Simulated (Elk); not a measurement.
# CsI (Fm-3m): optical spectra by all-electron TDDFT kernels and BSE, part 2 of 2

Wanted: ε₂ and ε(0) of CsI (Fm-3m) at five levels, with cost.

Elk 11.2.3 (patched build); LDA with a scissors shift, linear response and BSE, all-electron APW+lo. Known limits of the many-body steps: not at the basis limit; coarse k mesh; bindings not settled in the k mesh.

So far. Step 10 (BSE): ε(0) = 2.07, tallest peak 5.56 at 4.50 eV; lowest state 4.468 eV. Step 11 (BSE, triplet (no exchange term)): The lowest triplet lies at 4.380 eV; without spin-orbit coupling triplets are dark, so no spectrum is read.

## 12. BSE, no direct term

Level of this step: Bethe-Salpeter equation on LDA with a scissors shift, all-electron APW+lo (Elk).

File elk.in:

```
tasks
  185
  186
  187

xctype
  3

rgkmax
  8.5

gmaxvr
  18.0

lmaxapw
  10

lmaxo
  8

nxlo
  2

lorbcnd
  .true.

autolinengy
  .true.

tshift
  .false.

ngridk
  2 2 2

vkloff
  0.05 0.15 0.25

nempty
  10

swidth
  0.00551

scissor
  0.08334

gmaxrf
  2.5

wplot
  296 100 0
  0.0 0.5441

optcomp
  1 1
  2 2
  3 3

nvbse
  3

ncbse
  3

hdbse
  .false.

sppath
  './'

avec
  -0.0000000000 7.3795340607 7.3795340607
  7.3795340607 0.0000000000 7.3795340607
  7.3795340607 7.3795340607 0.0000000000

atoms
  2
  'Cs.in'
  1
  0.0000000000 0.0000000000 0.0000000000
  'I.in'
  1
  0.5000000000 0.5000000000 0.5000000000
```

The run is started by

```sh
> OMP_NUM_THREADS=4 elk > log
```

Numbers of over 12 decimals in the logs are rounded to 6 here.

Log:

```text
┌─────────────────────────────────┐
│ Elk code version 11.2.3 started │
└─────────────────────────────────┘

┌────────────────────┐
│ Current task : 185 │
└────────────────────┘

Info(writehmlbse): setting up BSE Hamiltonian matrix
Info(hmlxbse): 1 of 8 k-points
Info(hmlxbse): 2 of 8 k-points
[... further progress lines ...]

Info(writehmlbse): BSE Hamiltonian matrix written to HMLBSE.OUT

┌────────────────────┐
│ Current task : 186 │
└────────────────────┘
Info(writeevbse): diagonalising the BSE Hamiltonian matrix

Info(writeevbse):
 BSE eigenvectors and eigenvalues written to EVBSE.OUT
 BSE eigenvalues written to EIGVAL_BSE.OUT

┌────────────────────┐
│ Current task : 187 │
└────────────────────┘

Info(dielectric_bse):
 dielectric tensor written to EPSILON_BSE_ij.OUT
 for components
  i = 1, j = 1
  i = 2, j = 2
  i = 3, j = 3

┌──────────────────┐
│ Elk code stopped │
└──────────────────┘
```

Elapsed: 2.2 s, on 4 threads of Arm Neoverse V1, shared host; peak memory 0.25 GiB.

ε(0) = 1.76, tallest peak 7.09 at 8.30 eV; lowest state 6.091 eV.

## 13. BSE, fewer transitions

elk.in: that of step 12 with these lines changed.

```diff
@@ -60,9 +60,6 @@
 nvbse
-  3
+  2
 
 ncbse
-  3
-
-hdbse
-  .false.
+  2
```

The run is started by

```sh
> OMP_NUM_THREADS=4 elk > log
```

Log:

```text
┌─────────────────────────────────┐
│ Elk code version 11.2.3 started │
└─────────────────────────────────┘

┌────────────────────┐
│ Current task : 185 │
└────────────────────┘

Info(writehmlbse): setting up BSE Hamiltonian matrix
Info(hmlxbse): 1 of 8 k-points
Info(hmlxbse): 2 of 8 k-points
[... further progress lines ...]

Info(writehmlbse): BSE Hamiltonian matrix written to HMLBSE.OUT

┌────────────────────┐
│ Current task : 186 │
└────────────────────┘
Info(writeevbse): diagonalising the BSE Hamiltonian matrix

Info(writeevbse):
 BSE eigenvectors and eigenvalues written to EVBSE.OUT
 BSE eigenvalues written to EIGVAL_BSE.OUT

┌────────────────────┐
│ Current task : 187 │
└────────────────────┘

Info(dielectric_bse):
 dielectric tensor written to EPSILON_BSE_ij.OUT
 for components
  i = 1, j = 1
  i = 2, j = 2
  i = 3, j = 3

┌──────────────────┐
│ Elk code stopped │
└──────────────────┘
```

Run time: 2.9 s. Hardware: 4 threads; peak memory 0.26 GiB.

ε(0) = 1.84, tallest peak 4.99 at 4.50 eV; lowest state 4.491 eV.

## 14. BSE, beyond Tamm-Dancoff

elk.in: that of step 13 with these lines changed.

```diff
@@ -60,6 +60,9 @@
 nvbse
-  2
+  3
 
 ncbse
-  2
+  3
+
+bsefull
+  .true.
```

The run is started by

```sh
> OMP_NUM_THREADS=4 elk > log
```

Log:

```text
┌─────────────────────────────────┐
│ Elk code version 11.2.3 started │
└─────────────────────────────────┘

┌────────────────────┐
│ Current task : 185 │
└────────────────────┘

Info(writehmlbse): setting up BSE Hamiltonian matrix
Info(hmlxbse): 1 of 8 k-points
Info(hmlxbse): 4 of 8 k-points
[... further progress lines ...]

Info(writehmlbse): BSE Hamiltonian matrix written to HMLBSE.OUT

┌────────────────────┐
│ Current task : 186 │
└────────────────────┘
Info(writeevbse): diagonalising the BSE Hamiltonian matrix

Info(writeevbse):
 BSE eigenvectors and eigenvalues written to EVBSE.OUT
 BSE eigenvalues written to EIGVAL_BSE.OUT

┌────────────────────┐
│ Current task : 187 │
└────────────────────┘

Info(dielectric_bse):
 dielectric tensor written to EPSILON_BSE_ij.OUT
 for components
  i = 1, j = 1
  i = 2, j = 2
  i = 3, j = 3

┌──────────────────┐
│ Elk code stopped │
└──────────────────┘
```

It took 4.5 s on 4 threads; peak memory 0.26 GiB.

ε(0) = 2.07, tallest peak 5.57 at 4.50 eV; lowest state 4.467 eV.

## 15. BSE, more valence bands than there are

elk.in: that of step 14 with these lines changed.

```diff
@@ -60,3 +60,3 @@
 nvbse
-  3
+  200
 
@@ -64,5 +64,2 @@
   3
-
-bsefull
-  .true.
```

The run is started by

```sh
> OMP_NUM_THREADS=4 elk > log
```

Log:

```text
┌─────────────────────────────────┐
│ Elk code version 11.2.3 started │
└─────────────────────────────────┘

┌────────────────────┐
│ Current task : 185 │
└────────────────────┘

Error(genidxbse): not enough valence states, reduce nvbse
```

It took 0.75 s on 4 threads; peak memory 0.2 GiB.

The run stopped with an error after 0.75 s.

The program's words: Error(genidxbse): not enough valence states, reduce nvbse

The fault put into this input: more valence bands than there are.

## 16. The spectra together

All on the shifted 2×2×2 mesh, broadened by 0.15 eV. Times are wall times on 4 threads of Arm Neoverse V1, shared host, good to a factor of about two. BSE times leave out the screening step.

```csv
level,ε(0),tallest peak (eV),height,lowest state (eV),binding (eV),time
independent particles,2.75,8.10,6.97,-,-,1.5 s
RPA with local fields,2.37,8.25,5.32,-,-,4 s
bootstrap kernel,2.76,7.90,6.99,-,-,6.1 s
adiabatic LDA kernel,2.50,8.05,5.18,-,-,10 s
BSE,2.07,4.50,5.56,4.468,1.587,3.6 s
"BSE, triplet (no exchange term)",-,-,-,4.380,1.675,3.2 s
"BSE, no direct term",1.76,8.30,7.09,6.091,-0.037,2.2 s
"BSE, fewer transitions",1.84,4.50,4.99,4.491,1.563,2.9 s
"BSE, beyond Tamm-Dancoff",2.07,4.50,5.57,4.467,1.587,4.5 s
```

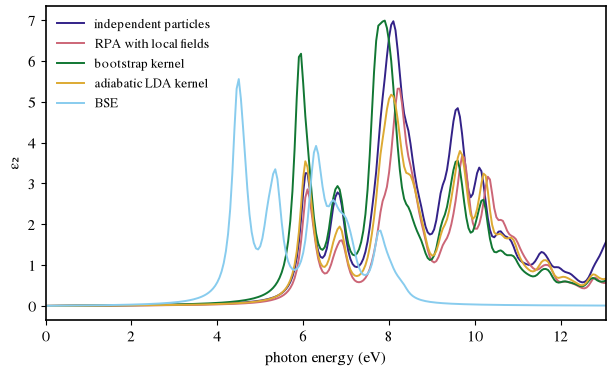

ε₂ at each level.

## 17. Summary of results

```
LDA gap               : 3.54 eV
TB09 gap              : 5.81 eV (loop not fully converged; the shift rests on it)
lowest exciton, BSE   : 4.47 eV (not settled in the k mesh)
kernel nearest to BSE : bootstrap kernel
```

In words: Judged by the weight under ε₂ up to 1 eV above the direct gap, bootstrap kernel comes nearest to BSE (62 % of it); the others hold 40 % (independent particles), 35 % (adiabatic LDA kernel) and 29 % (RPA with local fields). BSE puts the lowest exciton at 4.47 eV, 1.59 eV under the least direct gap on this mesh; one mesh cell's Coulomb term is 1.76 eV, so the binding is not shown settled. Local fields lower ε(0) from 2.75 to 2.37. BSE gives 2.07 from its narrow window of bands, against 1.76 without the direct term. No kernel puts its tallest peak under the direct gap; smaller peaks under it are not judged by this test. The variant «triplet (no exchange term)» moves the lowest state by −0.088 eV. The variant «no direct term» moves the lowest state by +1.623 eV. The variant «fewer transitions» moves the lowest state by +0.023 eV. The variant «beyond Tamm-Dancoff» moves the lowest state by under 1 meV. The mesh is coarse, so peak shapes are jagged and only trends between levels carry over. The shifted mesh breaks the symmetry, so axes that should agree can differ.

[Paths, hosts, dates, memory and timing lines, banners, echoed tables and standing remarks are left out of the program output.]

[Logs are printed without paths, hosts, clocks, repeated set-up lines and the standing remarks that a program may print on its own settings, such as how far it seeks lower states.]

[Runs of the session that timed out or met a known fault of the program may be left out.]

[Hosts, paths, dates, database ids (printed as entryN), source tags and the programs' standing remarks are cut or masked in the printed files.]
